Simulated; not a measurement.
**PtSe₂: Wannier-function calculation**

System: PtSe₂ (P-3m1, 3 atoms in the cell).
Method: DFT, PBE, plane waves, PAW, no spin polarisation.

The structure derives from an entry of the Crystallography Open Database. The geometry comes from this level: r2scan-rvv10.

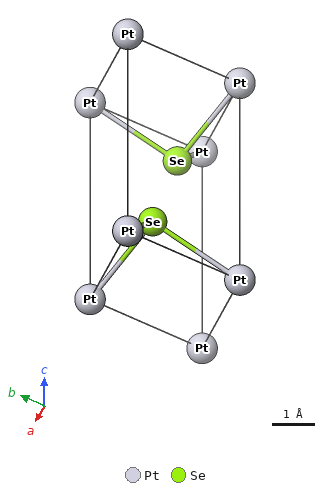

Figure 1. The structure (ball-and-stick view of the cell of the calculation, seen at an oblique angle).

Input
```yaml
crystal:
  lattice:
    - [3.7286599563, 0.0, 0.0]
    - [-1.8643299782, 3.2291142443, 0.0]
    - [0.0, 0.0, 5.2770335836]
  atoms:
    - { symbol: Pt, position: [0.0, 0.0, 0.0] }
    - { symbol: Se, position: [0.3333333333, 0.6666666667, 0.2462223015] }
    - { symbol: Se, position: [0.6666666667, 0.3333333333, 0.7537776985] }
kpoints:
  mp_grid: { grid: [6, 6, 4] }
  band_path:
    path:
      - [[0.0, 0.0, 0.0], [0.5, 8.500501095849e-18, -1.198551437804e-17], [0.3333333333333, 0.3333333333333, -4.794205751216e-18], [0.0, 0.0, 0.0], [-5.907224554785e-35, -3.173101724248e-34, 0.5], [0.5, 1.132891265163e-17, 0.5], [0.3333333333333, 0.3333333333333, 0.5], [-5.907224554785e-35, -3.173101724248e-34, 0.5]]
      - [[0.5, 1.132891265163e-17, 0.5], [0.5, 8.500501095849e-18, -1.198551437804e-17]]
      - [[0.3333333333333, 0.3333333333333, 0.5], [0.3333333333333, 0.3333333333333, -4.794205751216e-18]]
    npoints: 10
hamiltonian:
  xc: pbe
scf:
  occupations: { method: fermi_dirac, width: 0.02 }
  n_extra_bands: 11
output:
  forces: false
  stress: false
  eigenvalues: true
  wannier:
    kmesh: [6, 6, 4]
    projections: [{ species: Pt, l: d, shell: 5 }, { species: Se, l: p, shell: 4 }]
    minimise: true
    write_hr: true
    conv_tol: 1.0e-08
    max_iter: 1000
    disentanglement: { window: [4.11, 24.77], frozen_window: [9.44, 13.96] }
  write_density: true
  write_potential: true
  elf: true
  volumetric_format: npy
```

File wannier.win
```
! dft wannier90 interface
! projections by site (counted from 0) and shell: 0 5D, 1 4P, 2 4P
! states of the run's bands (counted from 1): 1-35
num_bands = 35
num_wann  = 11
num_iter  = 2000
conv_tol = 1e-8
conv_window = 5
dis_win_min = 4.11
dis_win_max = 24.77
dis_froz_min = 9.44
dis_froz_max = 13.96
dis_num_iter = 10000
guiding_centres = true
write_hr = true

begin unit_cell_cart
Ang
         3.72865995634066    2.886752791733999e-11                      0.0
        -1.86432997819533       3.2291142442503533                      0.0
                      0.0                      0.0             5.2770335836
end unit_cell_cart

begin atoms_frac
Pt                       0.0                      0.0                      0.0
Se        0.3333333333333333       0.6666666666666666             0.2462223015
Se        0.6666666666666666       0.3333333333333333             0.7537776985
end atoms_frac

mp_grid = 6 6 4
```

Hardware: 4 threads of Arm Neoverse V2, 128 GiB of memory available, shared host.

Launched with:
```bash
dft run input.yaml --threads 4 --pin off --max-ram 3686MiB --backend cpu --events-out ev --progress --plain --runs-dir out
```

Output
```
scf.n_extra_bands = 11 over 25 filled bands (N_el = 50.0): the run solves 36 bands
Engine: dft, aarch64-unknown-linux-gnu
Pseudopotentials: kind: paw
Pseudopotential: Pt, paw, valence charge 18, recommended cutoff 420 eV (normal), Pt.paw
Pseudopotential: Se, paw, valence charge 16, recommended cutoff 420 eV (normal), Se.paw
Functional definition: PBE
  parameter kappa = 0.804
  parameter beta = 0.06672455060314922
  exchange = pbe_x(kappa = kappa, mu = beta*pi^2/3)
  correlation = pbe_c(beta = beta)
Crystal: 3 atoms, lattice volume = 63.537 Å³
Basis set: ecut = 420 eV, 1241 PW (Γ)
Bands: 36, of which v1, the nominal top of the filled ones, is band 25 counted from 1 (24 counted from 0)
Symmetry: 12 space group operations
Space group: P-3m1 (ITA 164), of the structure as read, at distance tolerance 4.0e-5 Å
k-points: 24 of 144
Non-local potential: Pt, projectors of the file, l = 0: 3, l = 1: 2, l = 2: 2, l = 3: 1
Non-local potential: Se, projectors of the file, l = 0: 2, l = 1: 2, l = 2: 3, l = 3: 1
PAW form: soft (Blöchl's): semilocal exchange-correlation on the pseudo side does not see the compensation charge
PAW one-centre angular grid: Pt, 590 points (default); XC on 64 Gauss nodes
PAW one-centre angular grid: Se, 590 points (default); XC on 64 Gauss nodes
Initial density: superposition of atomic densities (neutral atoms: chi_scale 0, normalization atom), corrected by the library's trained network
Initial wavefunctions: pseudopotential atomic-orbital guess
Functional: x = pbe(κ = 0.804, μ = 0.2195149727645171), c = pbe(β = 0.06672455060314922)
SCF iter   1: F=—  HF=-23462.313760 eV  |F-HF|=—  |Δ(HF+E_count)|=         —  Δρ=3.05e-3  dr2=4.37e-3  ethr=1.77e-3  ⟨swp⟩=6.0  Hψ=3616  notcnv=0  defer=2
preconditioner: auto → LDOS  [insulator: Δε(μ)=0.217 eV  Ē_g=13.643 eV  σ=0.020 eV  W_gap=0.77  n_scr=22 (ndim 8)  ℏωp=21.9 eV  f_vac=0.051  D(μ)=0.55/eV (n_scr^D=2)  ε∞_Penn≈3.6  β→1.0]
SCF iter   2: F=—  HF=-23462.315444 eV  |F-HF|=—  |Δ(HF+E_count)|=   1.68e-3  Δρ=1.56e-3  dr2=2.42e-3  ethr=8.74e-6  ⟨swp⟩=2.0  Hψ=1481  notcnv=0  defer=103
SCF iter   3: F=—  HF=-23462.314994 eV  |F-HF|=—  |Δ(HF+E_count)|=   4.50e-4  Δρ=3.14e-4  dr2=7.21e-5  ethr=4.84e-6  ⟨swp⟩=2.0  Hψ=1122  notcnv=0  defer=103
SCF iter   4: F=—  HF=-23462.314993 eV  |F-HF|=—  |Δ(HF+E_count)|=   9.13e-7  Δρ=4.05e-5  dr2=9.75e-7  ethr=1.44e-7  ⟨swp⟩=2.2  Hψ=1071  notcnv=0  defer=103
SCF iter   5: F=—  HF=-23462.314994 eV  |F-HF|=—  |Δ(HF+E_count)|=   8.37e-7  Δρ=1.22e-5  dr2=1.72e-7  ethr=1.95e-9  ⟨swp⟩=2.0  Hψ=1064  notcnv=0  defer=103
SCF iter   6: F=-23462.314994 eV  HF=-23462.314994 eV  |F-HF|=1.02e-8  |Δ(HF+E_count)|=   2.89e-9  Δρ=3.71e-6  dr2=5.95e-9  ethr=2.00e-10  ⟨swp⟩=6.4  Hψ=2919  notcnv=0
SCF 1 converged in 6 iterations: F = -23462.314994 eV  dr2 = 5.95e-9
  greatest PAW one-centre occupation: 1.000 electrons in one spin orbital (limit 2), on the Pt atom at site 0 (counted from 0), in its partial waves of l = 0
```

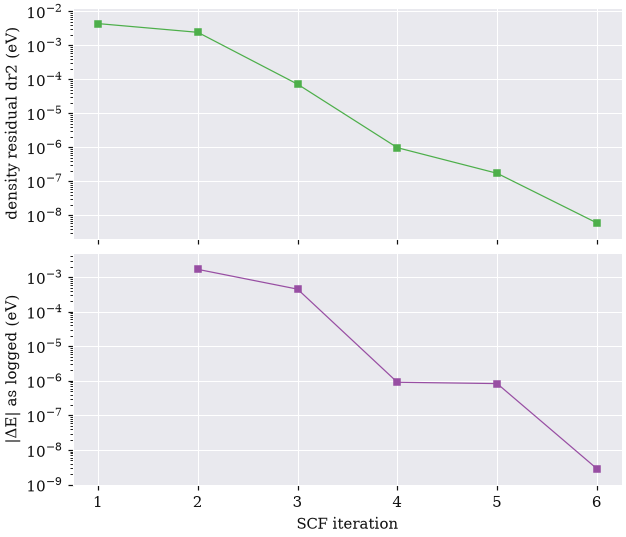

Figure 2. Convergence of the self-consistent field: density residual dr2 and size of the energy change against the SCF iteration. The residual falls at every step.

```
NSCF: frozen V_eff on 93 k-points
NSCF: frozen V_eff on 27 k-points
WARN: eigensolver did not converge (k=11): 1 band(s) unlocked after 20 sweeps at ethr=1.97e-12 eV (storage-precision floor; scheduled 1.00e-12 eV) (lowest unlocked band 35, counted from 0; max residual 2.52e-6 eV among the unlocked bands, 2.52e-6 eV over every band; other slots of this pass that fall short are told together in one closing line; warning suppressed until the next SCF loop or pass starts)
the Wannier pass solved 27 of the 144 points of its mesh, and has the states at the others by symmetry: states obtained by the crystal's operations at points that were solved too leave a residual of 3.62e-13 eV (read by the count's bands and the next), within 1.11e-5 eV
NSCF: frozen V_eff on 27 k-points
the Wannier pass solved 27 of the 144 points of its mesh, and has the states at the others by symmetry: states obtained by the crystal's operations at points that were solved too leave a residual of 5.36e-13 eV (read by the count's bands and the next), within 1.11e-5 eV
SCF converged after 6 iterations
Free energy (F): -23462.314994 eV
Harris-Foulkes:  -23462.314994 eV  (|F-HF|=1.02e-8)
Internal energy: -23462.314277 eV  (E = F + TS)
E sigma→0 (E₀):  -23462.314636 eV
Entropy (-TS):   -0.000717 eV (-0.239 meV/atom)
Fermi energy:    12.504281 eV
--- Per-component energies (eV) ---
  E_band       = -994.510867
  E_kinetic    = 874.469191
  E_local      = -7041.580775  (includes V_loc(G=0)·N_el)
  E_nonlocal   = -990.557642
  E_hartree    = 3258.065899
  E_xc         = -470.532500
  E_vxc        = -499.698081  (∫ρ·V_xc dr)
  E_paw        = -13277.870412  (= ΣΔE_a)
  E_vpaw       = 146.727101  (= ΣTr[D̂ρ^β])
  E_aug_tail   = -0.000945  (compensation charges beyond the density's cutoff)
  E_ewald      = -5814.307093
  E_smearing   = -0.000717  (= −TS)
  E_closure    = -0.000000  (closes the sum)
  Σ components = -23462.314994   (vs F -23462.314994, Δ=0.00e0)
--- Band table (eV; the first three rows and the last of 24) ---
  k-point 0: bands = ["-86.9808", "-41.2164", "-41.2164", "-41.1491", "-35.9904", "-35.9904", "-35.9885", "-35.9885", "-35.9732", "-35.9732", "-35.9694", "-35.9694", "-35.9639", "-35.9635", "-2.9330", "-0.4585", "5.5239", "6.2517", "6.2517", "8.5799", "8.5799", "9.8966", "11.4752", "11.4752", "12.6740", "14.0156", "14.0156", "16.3410", "16.5097", "19.8763", "19.8763", "24.1697", "24.8172", "24.8904", "24.8904", "24.9052"]
  k-point 1: bands = ["-86.9808", "-41.2164", "-41.2164", "-41.1491", "-35.9904", "-35.9904", "-35.9886", "-35.9886", "-35.9728", "-35.9728", "-35.9697", "-35.9697", "-35.9639", "-35.9635", "-2.7501", "-0.8529", "6.1752", "6.2704", "6.2704", "8.5697", "8.5697", "9.8448", "11.2968", "11.2968", "11.5850", "14.3386", "14.3386", "16.7102", "17.6232", "19.6938", "19.6938", "22.6761", "23.1591", "23.1591", "23.4226", "24.7831"]
  k-point 2: bands = ["-86.9808", "-41.2164", "-41.2164", "-41.1491", "-35.9903", "-35.9903", "-35.9886", "-35.9886", "-35.9724", "-35.9724", "-35.9702", "-35.9702", "-35.9639", "-35.9635", "-2.4790", "-1.3101", "6.2893", "6.2893", "7.0078", "8.5602", "8.5602", "9.6136", "10.6919", "11.1403", "11.1403", "14.6651", "14.6651", "17.2525", "18.5808", "19.4505", "19.4505", "21.4668", "22.0616", "22.5629", "22.5629", "25.8848"]
  k-point 23: bands = ["-86.9806", "-41.2235", "-41.2235", "-41.1484", "-35.9899", "-35.9895", "-35.9895", "-35.9885", "-35.9724", "-35.9711", "-35.9711", "-35.9708", "-35.9633", "-35.9633", "-1.0344", "-1.0344", "6.2822", "6.2822", "6.3102", "8.0342", "8.0342", "8.5193", "8.9154", "10.0838", "10.0838", "14.2609", "14.2609", "18.7926", "19.5025", "19.5025", "20.0797", "22.4350", "22.6444", "22.6444", "23.6211", "25.4913"]
Wannier search: line search 1 of at most 1000: gauge-dependent spread (as the search counts it) 0.7499574 Å², largest recent change 2.2e-1 Å² and fall left 9.2e-5 Å² against conv_tol 1.0e-8 Å², 0 stops escaped
Wannier search: line search 100 of at most 1000: gauge-dependent spread (as the search counts it) 0.7483525 Å², largest recent change 2.3e-8 Å² and fall left 2.6e-9 Å² against conv_tol 1.0e-8 Å², 2 stops escaped
WARN: [file] 120 periodic images of 120 elements of H(R) lie 4.88e-4 to 1.95e-3 Å beyond their element's nearest image, near the 9.77e-4 Å window within which an element is shared among its images; whether they share it moves the interpolated H(k) by 2.0e-2 eV (Frobenius norm, root mean square over the Brillouin zone); at the model's own mesh points H(k) does not change
```

File rho_z.tsv
```
# z_ang	rho[e/angstrom^3]
# format = dft-planar-average/11
# lattice	3.728659956	0.000000000	0.000000000
# lattice	-1.864329978	3.229114244	0.000000000
# lattice	0.000000000	0.000000000	5.277033584
# sites	3
# site	78	0.000000000	0.000000000	0.000000000
# site	34	-0.000000000	2.152742830	1.299323354
# site	34	1.864329978	1.076371415	3.977710230
0.000000	1.398013e0
0.146584	1.329188e0
0.293169	1.155427e0
0.439753	9.383395e-1
0.586337	7.456361e-1
0.732921	6.595265e-1
0.879506	7.664671e-1
1.026090	1.102614e0
1.172674	1.518248e0
1.319258	1.657716e0
1.465843	1.352462e0
1.612427	8.643672e-1
1.759011	4.953881e-1
1.905595	2.968467e-1
2.052180	1.991788e-1
2.198764	1.451722e-1
2.345348	1.096621e-1
2.491933	8.872783e-2
2.638517	8.204613e-2
2.785101	8.872783e-2
2.931685	1.096621e-1
3.078270	1.451722e-1
3.224854	1.991788e-1
3.371438	2.968467e-1
3.518022	4.953881e-1
3.664607	8.643672e-1
3.811191	1.352462e0
3.957775	1.657716e0
4.104359	1.518248e0
4.250944	1.102614e0
4.397528	7.664671e-1
4.544112	6.595265e-1
4.690697	7.456361e-1
4.837281	9.383395e-1
4.983865	1.155427e0
5.130449	1.329188e0
```

File v_z.tsv
```
# z_ang	v_es[eV]	v_tot[eV]
# format = dft-planar-average/11
# xc	pbe
# density_cutoff_ev	1680
# datasets	Pt=:simpson_from_first_knot:soft	Se=:simpson_from_first_knot:soft
# lattice	3.728659956	0.000000000	0.000000000
# lattice	-1.864329978	3.229114244	0.000000000
# lattice	0.000000000	0.000000000	5.277033584
# sites	3
# site	78	0.000000000	0.000000000	0.000000000
# site	34	-0.000000000	2.152742830	1.299323354
# site	34	1.864329978	1.076371415	3.977710230
0.000000	-9.623939e-1	-1.456829e1
0.146584	-6.250631e-1	-1.415715e1
0.293169	2.727624e-1	-1.303862e1
0.439753	1.405745e0	-1.158272e1
0.586337	2.803725e0	-9.798037e0
0.732921	4.581885e0	-7.666703e0
0.879506	6.291148e0	-5.714040e0
1.026090	7.424417e0	-4.415868e0
1.172674	8.081257e0	-3.571851e0
1.319258	8.542599e0	-2.809347e0
1.465843	8.926845e0	-1.951354e0
1.612427	9.343803e0	-9.059736e-1
1.759011	9.903364e0	3.631487e-1
1.905595	1.079027e1	1.950335e0
2.052180	1.214328e1	3.968749e0
2.198764	1.368461e1	6.137347e0
2.345348	1.479345e1	7.758684e0
2.491933	1.532470e1	8.617319e0
2.638517	1.548745e1	8.880194e0
2.785101	1.532470e1	8.617319e0
2.931685	1.479345e1	7.758684e0
3.078270	1.368461e1	6.137347e0
3.224854	1.214328e1	3.968749e0
3.371438	1.079027e1	1.950335e0
3.518022	9.903364e0	3.631487e-1
3.664607	9.343803e0	-9.059736e-1
3.811191	8.926845e0	-1.951354e0
3.957775	8.542599e0	-2.809347e0
4.104359	8.081257e0	-3.571851e0
4.250944	7.424417e0	-4.415868e0
4.397528	6.291148e0	-5.714040e0
4.544112	4.581885e0	-7.666703e0
4.690697	2.803725e0	-9.798037e0
4.837281	1.405745e0	-1.158272e1
4.983865	2.727624e-1	-1.303862e1
5.130449	-6.250631e-1	-1.415715e1
```

File wannier.spreads.toml
```
omega_i_ang2 = 17.065412801214098
omega_d_ang2 = 0.009246053473897259
omega_od_ang2 = 0.7391062277138302
omega_total_ang2 = 17.813765082401826
least_projectability = 0.633269993030244
b_vectors_match_mmn = true
n_iter = 110
converged = true
rejected_fitted_steps = 1
dis_converged = true
dis_n_iter = 155
dis_n_moved = 0
dis_level_miss = 0.012084454023242302

[[wannier]]
r = [-0.0000005792760036331394, -0.000004729421611469724, 0.000006154246201368804]
spread = 1.0435232739833822

[[wannier]]
r = [-0.000004532781138642161, -0.0000035026766005415456, -0.000004962323145206447]
spread = 1.049058584771401

[[wannier]]
r = [0.00000023444724538604156, -0.0000010916437262061427, 0.00000002787536924086082]
spread = 1.0498918390951257

[[wannier]]
r = [-0.00000381570846522183, -0.000003477475204984138, -0.0000006521078190326565]
spread = 1.5359942699029205

[[wannier]]
r = [0.000001932421463053519, -0.0000004175504461543257, -0.0000003150529703900228]
spread = 1.53671813443505

[[wannier]]
r = [1.8801114057906, 1.1100184504182848, 3.995892656843163]
spread = 1.9159924381414797

[[wannier]]
r = [-0.018268682090643962, 2.1212198464584215, 1.2810999840474175]
spread = 1.9159964126111282

[[wannier]]
r = [0.023712659949397325, 2.182134123627654, 1.2811635209825856]
spread = 1.9160473186364326

[[wannier]]
r = [1.8435124992789487, 1.045719456991743, 3.9959102784046863]
spread = 1.9160511631247452

[[wannier]]
r = [-0.004636977947918057, 2.154567572639281, 1.4617720010445687]
spread = 1.967245766075144

[[wannier]]
r = [1.868624046924152, 1.073817780055976, 3.8152621279626313]
spread = 1.9672458816250007

[[curvature_check]]
after_line_search = 18
omega_tilde_before_ang2 = 0.7484357417048064
krylov_steps = 49
lowest_ritz_value_ang2 = -0.00020877603657626698
residual_ang2 = 1.9014986125656825e-17
settled = true
first_negative_step = 7
curvature_along_ang2 = -0.00020836187630948668
angle_rad = 0.26614706894658197
omega_tilde_after_ang2 = 0.7484246203945025
outcome = "escaped"

[[curvature_check]]
after_line_search = 53
omega_tilde_before_ang2 = 0.7483560154847568
krylov_steps = 47
lowest_ritz_value_ang2 = -8.097181312964762e-5
residual_ang2 = 1.7931281083228363e-13
settled = true
first_negative_step = 9
curvature_along_ang2 = -7.08589279345234e-5
angle_rad = 0.08906285807261881
omega_tilde_after_ang2 = 0.7483555652303431
outcome = "escaped"

[[curvature_check]]
after_line_search = 110
omega_tilde_before_ang2 = 0.7483522811877275
krylov_steps = 47
lowest_ritz_value_ang2 = 5.892183882530594e-5
residual_ang2 = 5.02594716969369e-13
settled = true
outcome = "no-negative-curvature"
```

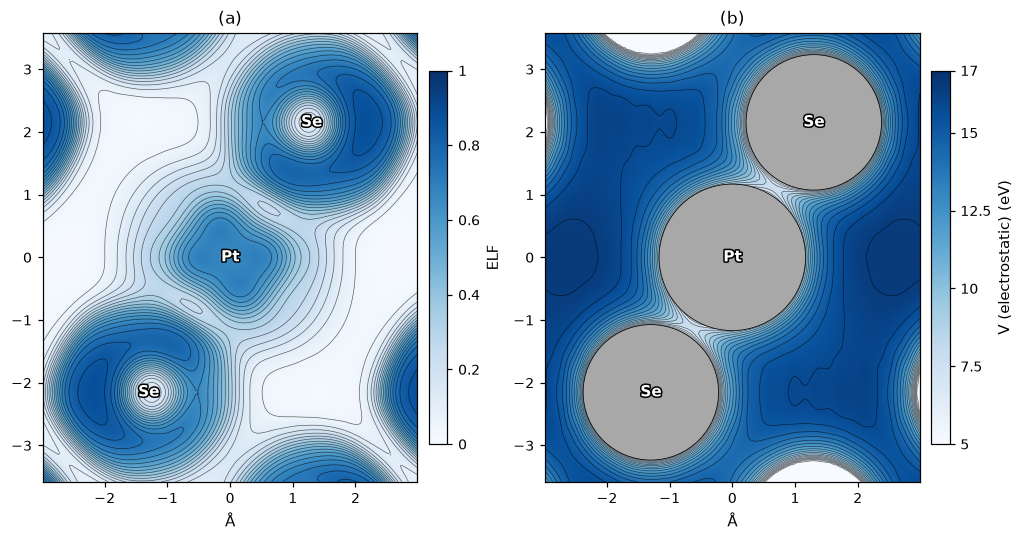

Figure 3. (a) electron localisation function; (b) electrostatic potential (local pseudopotential plus Hartree) felt by an electron on the (110) plane of the conventional cell. Grey discs, where drawn, cover atomic cores. The section cuts through Pt and Se sites. Pt–Se (2.51 Å): the ELF is about 0.50 at the midpoint. The strong features right at Pt lie inside the PAW spheres (semicore, d or f shells) and say nothing about bonding. Outside the cores the potential energy rises away from the atoms and is highest about 2.5 Å from the nearest atoms; outside the discs it spans about 11 eV, and its zero is arbitrary. The fields are those of the smooth PAW valence density.

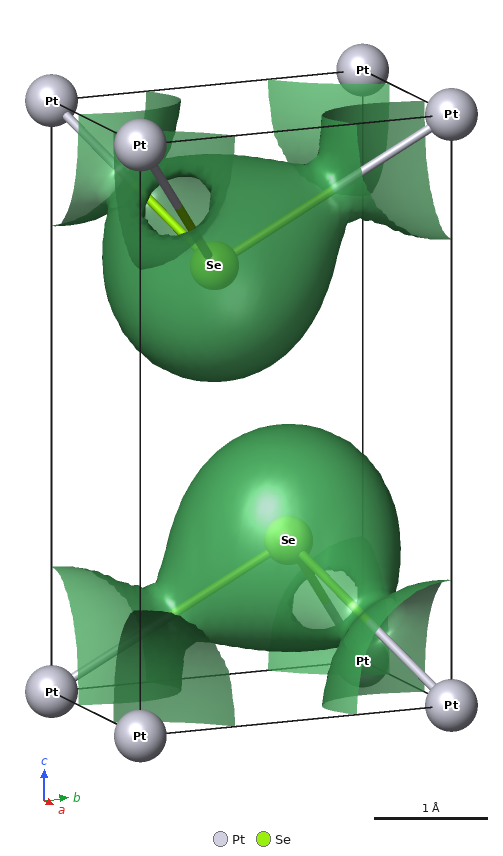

Figure 4. Isosurface of the valence pseudo-density at 0.5 e/Å³ (green), seen slightly off an axis. Sticks mark near contacts. The outline is the cell set on symmetry axes. At this value the density is joined into sheets; it holds about 85 % of the electrons treated as valence (semicore included). On the grid the lowest density along these lines, outside the cores, is 0.58 e/Å³ (Pt–Se, 2.51 Å).

Summary

- outcome: converged
- space group (tolerance 0.01 Å): P-3m1 (164)
- electrons treated: 50
- free energy: −23462.3150 eV
- total spread of the Wannier functions: 17.814 Å²
- Fermi energy: 12.504 eV
- band gap: none (metallic)
- wall time: 7.5 s (CPU time 25 s)
- peak memory: 0.46 GiB

Settings chosen away from the usual ones: windows. The program warns: the eigensolver left some states unconverged. Spin–orbit coupling is left out, which matters for Pt.
